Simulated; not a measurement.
# The vacancy V_S in ZnS (F-43m) at charge +1, part 2 of 2

Aim: the structure, spin and electronic states of V_S in ZnS (F-43m) with charge +1. The model is a cell of 54 host atoms with 1 S taken out.

Plane-wave PAW DFT, r2SCAN; relaxation and single points of a defect supercell at fixed charge in a uniform background.

So far: The structure; Geometry, r2SCAN.

## 2. Geometry, r2SCAN (continued)

Level of this step: plane-wave PAW DFT, r2SCAN; relaxation of all atoms of a defect supercell at fixed charge in a uniform background; PAW set soft_1.

Relaxation path:

```tsv
step	energy less that of the first step (eV)	largest force component (eV/Å)
1	0.0000	0.9063
2	-0.6807	0.4805
3	-0.8213	0.2057
4	-0.9019	0.0270
5	-0.9030	0.0151
6	-0.9037	0.0102
```

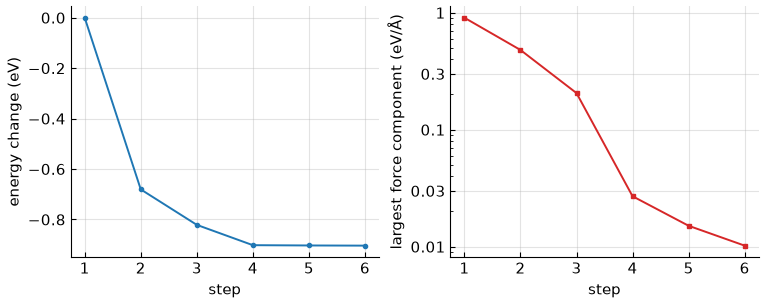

Energy and largest force along the relaxation.

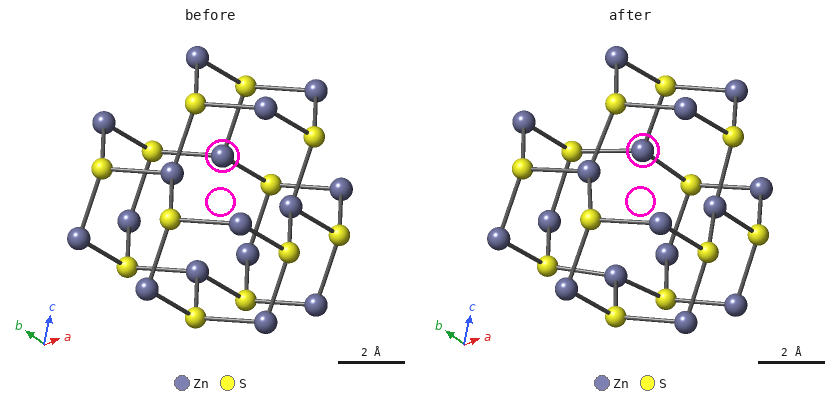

Before and after: the atoms that start within 5 Å of the centre. Zn34, which moves most, is ringed if it is among them. A ring with no atom in it marks the empty centre.

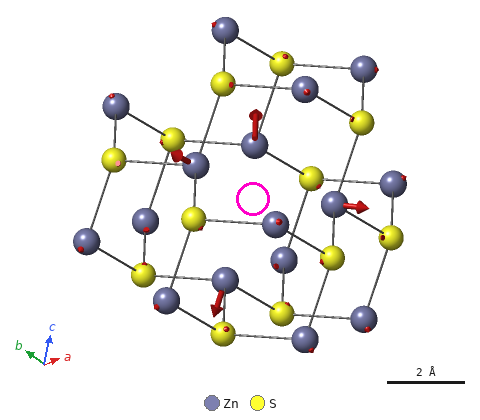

Displacements in the relaxation from the typed sites near the centre, exaggerated, the mean shift taken out; the longest in the cell stands for 0.28 Å. A ring marks the centre wherever it is empty.

The atoms that moved most (Å, from the sites as typed, ahead of the random displacement, the mean shift of all atoms taken out):

```tsv
atom	dx	dy	dz	length
Zn34	0.159	0.159	0.160	0.276
Zn16	0.087	-0.100	-0.099	0.165
Zn32	-0.097	-0.096	0.083	0.160
Zn28	-0.095	0.081	-0.094	0.156
Zn44	-0.026	-0.009	-0.010	0.029
Zn7	-0.010	-0.009	-0.026	0.029
Zn3	-0.010	-0.026	-0.009	0.029
Zn10	-0.002	-0.001	-0.027	0.027
```

The largest force component ends at 0.0102 eV/Å, within the tolerance of 0.02 eV/Å. The energy fell by 0.90 eV, counted from the randomly displaced start.

The atoms nearest to the centre after the run:

```tsv
atom	distance (Å)
Zn28	2.487
Zn32	2.497
Zn16	2.499
Zn34	2.610
S6	3.797
S47	3.799
S21	3.800
S51	3.803
S25	3.803
S13	3.804
S4	3.805
S45	3.807
S8	3.809
S11	3.818
S27	3.820
S15	3.822
```

## 3. Single point on the relaxed structure

The relaxed structure is kept and the sampling changed to a 2×2×2 shifted mesh. This run also reports how far each state near the gap is spread, and the spin density at the nuclei.

The sampling is now a 2×2×2 shifted mesh.

Contents of qp1_M1.point/input.yaml:

```yaml
crystal:
  checkpoint: "../qp1_M1.relax.run"
  host: checkpoint
total_charge: 1
basis:
  ecutwfc: 500
  xc_grid: 2
hamiltonian:
  xc: r2scan
  pseudopotentials: { kind: paw, paw: { folder: soft_1 } }
kpoints:
  mp_grid: { grid: [2, 2, 2], shift: [0.5, 0.5, 0.5] }
magnetization:
  spin_polarized: true
  initial_magnetization: 1
  spin_locking: { lock_magnetization: hard }
scf:
  occupations: { method: fermi_dirac, width: 0.01 }
  max_iter: 60
output:
  forces: true
  eigenvalues: true
  charged_corrections:
    epsilon: 6.09
    static_epsilon: 9.21
    defect_position: [0.25, 0.583333, 0.583333]
  eigenstates: { localisation: true }
  populations: true
  efg: {}
  band_densities: [{ bands: [v1, v1] }, { bands: [c1, c1] }]
  write_density: true
  write_potential: true
  volumetric_format: npy
checkpoint:
  read: "../qp1_M1.relax.run"
  write: "../qp1_M1.point.run"
  compress: false
  write_wavefunctions: false
  write_every: 100000
```

Run with:

```sh
$ dft run input.yaml --threads 8 --pin off --max-ram 15073MiB --backend cpu --events-out ev --progress --plain --runs-dir out
```

Numbers of over 12 decimals in the logs are rounded to 6 here.

The log of the run:

```text
[...]
crystal.checkpoint: the structure is that of <dir>, a `relax` run, at its step 6: its result, under r2scan at a charge of 1 e; 53 atoms read, 0 with a starting moment; crystal.structure_sha256 for this input is
[...]
Crystal: 53 atoms, lattice volume = 1057.178 Å³
Basis set: ecut = 500 eV, 26813 PW (Γ), exchange–correlation on 180×180×180 points (8 copies of the dense FFT grid, shifted against one another)
Bands: 293, of which v1, the nominal top of the filled ones, is band 240 counted from 1 (239 counted from 0)
Symmetry: 1 space group operations
[...]
k-points: 4 of 8 (time reversal used)
[...]
Stability of the state it starts from, as read at its close in the collinear treatment: not read, because the mixer in use, unlike msr1, does not test its closes by its own steps (another_mixer); its run was given moments
Starting moments: Σ|m| = 1 μB on 53 of 53 sites; this step starts from the density that it was given
[...]
SCF iter  12: F=-113399.698353 eV  HF=-113399.698353 eV  |F-HF|=1.11e-9  |Δ(HF+E_count)|=   1.18e-8  Δρ=8.10e-7 (↑7.84e-7 ↓8.10e-7)  dr2=2.12e-8  dr2_τ=5.15e-11  dr2_m=1.38e-10  M=1.000 μB ∫|m|=1.056 μB  ethr=8.71e-12  ⟨swp⟩=8.0  Hψ=13975  notcnv=0
SCF 1 converged in 12 iterations: F = -113399.698353 eV  dr2 = 2.12e-8
[...]
this state was not tested for a lower state beside it, because the mixer in use, unlike msr1, does not test its closes by its own steps (another_mixer; see scf.mixing.algorithm and scf.lower_state_search)
SCF converged after 12 iterations
Magnetization: 1.0000 μB (240.0000 up, 239.0000 down)
Absolute magnetization: 1.0676 μB (∫|ρ↑−ρ↓|, with the PAW one-centre terms)
[...]
Per-site moments (μB) at R_I (Å): [(5.699046921821037e-6, 0.958613), (0.000490367, 0.957418), (-7.211829577789343e-5, 0.953545), [... 50 left out ...]
Free energy (F): -113399.698353 eV
[...]
Internal energy: -113399.698353 eV  (E = F + TS)
E sigma→0 (E₀):  -113399.698353 eV
Fermi energy:    7.041060 (↑ 7.681041, ↓ 6.266693) eV
[...]
--- Forces (eV/Å), atoms counted from 1 ---
  atom   1  Zn     0.02298887     0.02255340     0.02115111
  atom   2  S     -0.02143960    -0.02448203    -0.02535128
  [... 3 atoms left out ...]
  atom   6  S      0.02531317    -0.01493646    -0.04020904
  [... 6 atoms left out ...]
  atom  13  S      0.02584280    -0.04200447    -0.01254088
  [... 2 atoms left out ...]
  atom  16  Zn    -0.01198215     0.02203499     0.01979630
  [... 4 atoms left out ...]
  atom  21  S     -0.04115160    -0.01294041     0.02733684
  [... 3 atoms left out ...]
  atom  25  S     -0.04138520     0.02775437    -0.01358375
  [... 2 atoms left out ...]
  atom  28  Zn     0.02330175    -0.01102497     0.02187898
  [... 3 atoms left out ...]
  atom  32  Zn     0.02254464     0.02103806    -0.01109375
  [... 1 atom left out ...]
  atom  34  Zn    -0.03672105    -0.03768228    -0.03776131
  [... 12 atoms left out ...]
  atom  47  S     -0.01351694     0.02805403    -0.04194042
  [... 3 atoms left out ...]
  atom  51  S     -0.01279333    -0.04327685     0.02544330
  [... 2 atoms left out ...]
  max |Σ_I F_I| component: 2.16e-4 eV/Å
--- PAW observables at the nuclei: V_zz in 10²¹ V/m², potentials from the cell's mean, atoms counted from 1 ---
  [... 10 lines on atoms farther from the defect left out ...]
  atom   6  S  V_zz =    +1.600849   η = 0.2993   by run symmetry: allowed
            electrostatic potential = -1632.359451 V   contact ρ = 19865.856244 e/Å³   contact ρ_s (e/Å³): all electrons +0.196306, valence +0.190390
  [... 12 lines on atoms farther from the defect left out ...]
  atom  13  S  V_zz =    +1.609253   η = 0.3017   by run symmetry: allowed
[...]
atom  16  Zn V_zz =   +10.572195   η = 0.0273   by run symmetry: allowed
[...]
atom  21  S  V_zz =    +1.600833   η = 0.3008   by run symmetry: allowed
[...]
atom  25  S  V_zz =    +1.600069   η = 0.3092   by run symmetry: allowed
[...]
atom  28  Zn V_zz =   +10.388355   η = 0.0286   by run symmetry: allowed
[...]
atom  32  Zn V_zz =   +10.464784   η = 0.0282   by run symmetry: allowed
[...]
atom  34  Zn V_zz =   +12.281922   η = 0.0009   by run symmetry: allowed
[...]
atom  47  S  V_zz =    +1.603938   η = 0.3153   by run symmetry: allowed
[...]
atom  51  S  V_zz =    +1.606953   η = 0.3172   by run symmetry: allowed
[...]
--- Charged-cell corrections in eV (Makov–Payne, q = +1.000 e, ε = 6.090 of the electrons, 9.210 with the ions) ---
[...]
E_corr1          = +0.335193  (monopole, q²α_M/2εL)
  F Makov-Payne    = n/a  (the rows are of the electrons' constant alone; dft place-levels tells what screens the charge)
[...]
--- Band table (eV; the first three rows and the last of 8) ---
[...]
[... further k-points left out ...]
--- Löwdin populations: 53 sites ---
  site symbol       q [e]    m [muB]
     0     Zn     10.6706    -0.0000
     1      S      7.1248     0.0004
  [... 3 atoms left out ...]
     5      S      7.1180     0.0178
  [... 6 atoms left out ...]
    12      S      7.1181     0.0176
  [... 2 atoms left out ...]
    15     Zn     10.7804     0.1038
  [... 4 atoms left out ...]
    20      S      7.1180     0.0178
  [... 3 atoms left out ...]
    24      S      7.1180     0.0176
  [... 2 atoms left out ...]
    27     Zn     10.7834     0.1080
  [... 3 atoms left out ...]
    31     Zn     10.7822     0.1062
  [... 1 atom left out ...]
    33     Zn     10.7556     0.0695
  [... 12 atoms left out ...]
    46      S      7.1179     0.0173
  [... 3 atoms left out ...]
    50      S      7.1179     0.0173
  [... 2 atoms left out ...]
  spilling = 0.011056 (of n_electrons = 479.000000)
--- Band densities, each state counted as filled ---
  window                                       electrons  max residual (eV)  cut levels
  bands: [v1, v1]                    1.000000 + 1.000000             2.3e-4           0
  bands: [c1, c1]                    1.000000 + 1.000000             2.7e-4           0
```

The job ended after 3.6 min (8 threads of Arm Neoverse V2, shared host; peak memory 13 GiB; 26 min of CPU time).

In the SCF lines HF is the Harris–Foulkes energy and dr2 the Hartree energy of the density residual, in eV; the loop may stop once dr2 is under the threshold and the program's other checks hold. Hψ counts applications of the Hamiltonian.

Under r2SCAN at a 2×2×2 shifted mesh the largest force component on this structure is 0.05 eV/Å.

States next to the filling edge at the first k-point, on the run's own zero (eigenstates.tsv). The participation number counts the atoms that a state is spread over, of 53; bands count from 0.

```tsv
spin	band	energy (eV)	occupation	participation	largest share on	share
down	233	4.691	1.00	37.8	S6	0.04
down	234	4.797	1.00	36.7	S35	0.05
down	235	4.866	1.00	39.5	S23	0.04
down	236	4.866	1.00	39.4	S35	0.04
down	237	5.272	1.00	36.1	S49	0.04
down	238	5.272	1.00	36.1	S19	0.04
down	239	7.255	0.00	10.4	Zn28	0.16
down	240	8.689	0.00	48.5	Zn34	0.04
down	241	9.160	0.00	14.5	Zn34	0.23
down	242	9.344	0.00	45.7	Zn22	0.04
down	243	9.471	0.00	12.7	Zn28	0.23
up	234	4.785	1.00	35.7	S35	0.05
up	235	4.858	1.00	39.4	S23	0.04
up	236	4.858	1.00	39.4	S35	0.04
up	237	5.265	1.00	35.8	S49	0.04
up	238	5.265	1.00	35.8	S19	0.04
up	239	6.463	1.00	9.3	Zn28	0.17
up	240	8.620	0.00	43.2	Zn34	0.07
up	241	9.004	0.00	11.7	Zn34	0.26
up	242	9.221	0.00	8.4	Zn28	0.28
up	243	9.227	0.00	8.4	Zn16	0.28
up	244	9.330	0.00	45.4	Zn22	0.04
```

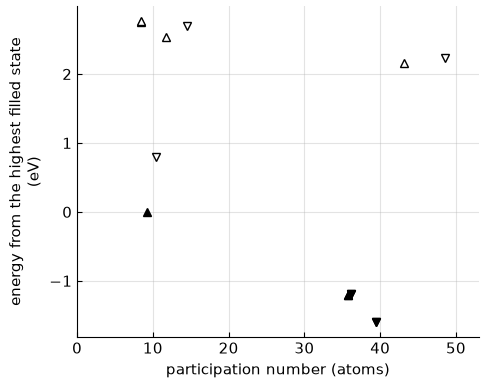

States next to the filling edge at the first k-point: energy against spread. Filled marks are occupied, open marks empty; triangles up and down are the spins.

Under r2SCAN at the first k-point of a 2×2×2 shifted mesh, the highest filled state is spin up, spread over 9 of 53 atoms, and the lowest empty one, 0.79 eV above it, is spin down, spread over 10 of 53 atoms.

Valence electrons by atom (Löwdin), nearest atoms first, with the excess over far atoms of the same element, which can also hold differences between inequivalent host sites (the log counts sites from 0):

```tsv
atom	distance from the centre (Å)	electrons	excess
Zn28	2.49	10.783	0.110
Zn32	2.50	10.782	0.109
Zn16	2.50	10.780	0.107
Zn34	2.61	10.756	0.082
S6	3.80	7.118	-0.007
S47	3.80	7.118	-0.007
S21	3.80	7.118	-0.007
S51	3.80	7.118	-0.007
```

The atoms' spheres hold 0.25 of the 1 μB, none over 0.03 μB.

Isotropic hyperfine couplings from the contact spin densities (Fermi contact term with core polarisation, no dipolar part), the largest:

```tsv
atom	isotope	distance from the centre (Å)	contact spin density (e/Å³)	A (MHz)
Zn28	67Zn	2.49	1.94	80.7
Zn32	67Zn	2.50	1.89	78.7
Zn16	67Zn	2.50	1.83	76.0
Zn34	67Zn	2.61	1.03	42.9
Zn22	67Zn	5.87	0.298	12.4
Zn30	67Zn	5.87	0.297	12.3
Zn52	67Zn	5.87	0.296	12.3
Zn18	67Zn	5.87	0.288	12.0
Zn40	67Zn	5.87	0.287	11.9
Zn48	67Zn	5.87	0.286	11.9
```

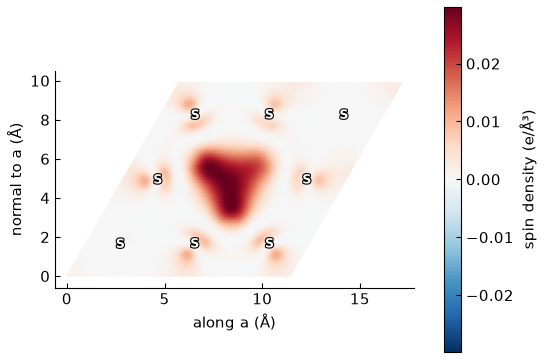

Spin density in the ac plane at fractional y = 0.583, through the centre, with atoms of S within 0.45 Å of it.

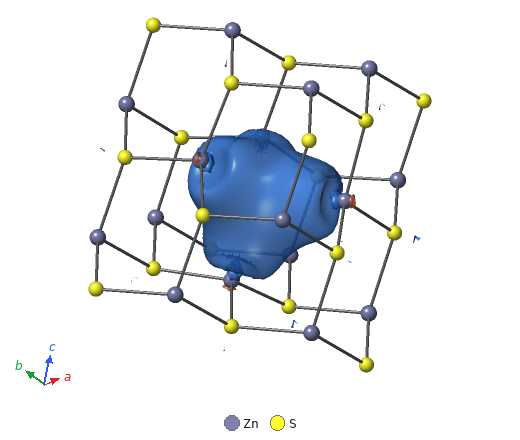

Surfaces of spin density = ±0.011 e/Å³, which hold about 50 % of the integral of its size. The two colours are the two signs. Atoms within 5.5 Å of the centre are drawn.

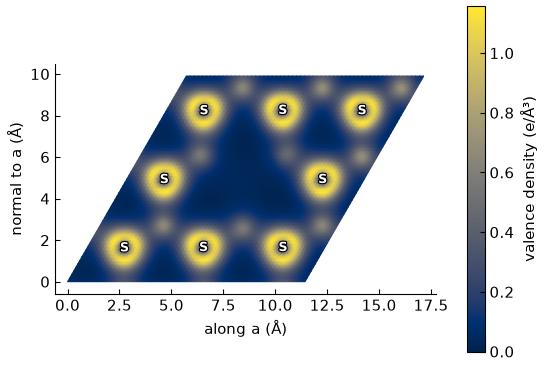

Valence density in the ac plane at fractional y = 0.583, through the centre, with atoms of S within 0.45 Å of it. It is the smooth field of the valence electrons, not physical close to the nuclei.

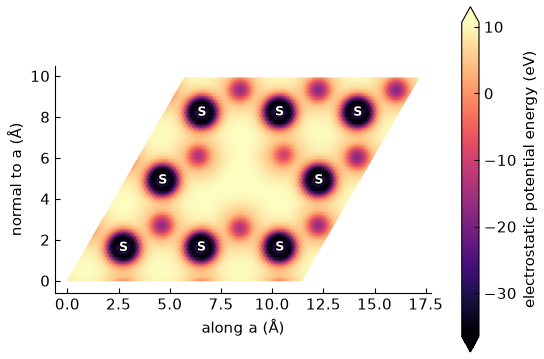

Electrostatic potential energy in the ac plane at fractional y = 0.583, through the centre, with atoms of S within 0.45 Å of it. With pseudopotentials it is smooth inside the atoms' cores, unlike the true potential.

From the caveats of place-levels on the r2SCAN run of this state at a 2×2×2 shifted mesh, each cut to its opening words:

- charge +1 (1 μB): its alignment with the host at atomic sites is doubtful: the mean over the far sites moves by -0.0653 eV from their farther parts to their nearer, more than [...]
- charge +1 (1 μB): flagged: stability check not made

## 4. Results

```json
{"charge": "+1", "total moment": "1.00 μB, locked in the input", "energy gained in the first finished relaxation of this state as set up": "0.90 eV, from the randomly displaced start", "largest displacement from the ideal sites": "0.28 Å", "atoms nearest to the centre": "Zn 2.49, Zn 2.50, Zn 2.50, Zn 2.61, S 3.80, S 3.80, S 3.80, S 3.80, S 3.80, S 3.80, S 3.81, S 3.81, S 3.81, S 3.82 Å", "highest filled state at the first k-point": "spin up, spread over 9 of 53 atoms", "lowest empty state at the first k-point": "0.79 eV above it, spin down, spread over 10 of 53 atoms", "largest contact hyperfine coupling": "81 MHz (67Zn, Zn28)"}
```

At charge +1 the cell relaxes by 0.90 eV from its start (a figure that depends in part on that start) in its first finished relaxation; after the last one (r2SCAN) atoms stand up to 0.28 Å from the ideal sites; at the first k-point the highest filled state is spread over 9 of 53 atoms and the lowest empty one lies 0.79 eV above it. place-levels (r2SCAN) holds charge +1 at 1 μB, and puts (+2/+1) at 1.58 eV (no change of the lowest state) and (+1/0) at 0.90 eV (no change of the lowest state) above the valence top, with a gap of 2.70 eV. The energy fell by 0.904 eV from the randomly displaced start; against the sites as typed, Zn34 ends farthest off, by 0.28 Å, once the mean shift is taken out. Against a neutral run at the same places, place-levels reads the difference in charge as narrow (0.52 Å where it is widest against the cell, wide from 1.62 Å); the carrier so read can be that of either run. Keep in mind: r2SCAN makes the gap too small and tends to spread out bound carriers.

[Logs are printed without paths, hosts, clocks, repeated set-up lines and the standing remarks that a program may print on its own settings, such as how far it seeks lower states.]

[Hosts, paths, dates, database ids (printed as entryN), source tags and the programs' standing remarks are cut or masked in the printed files.]

[A defect's name tells the site on which it was built; relaxed atoms can leave that site.]

[For some hosts the program warned that the k-mesh of the response run may be too coarse for force constants and the static dielectric constant; such warnings are not shown here.]
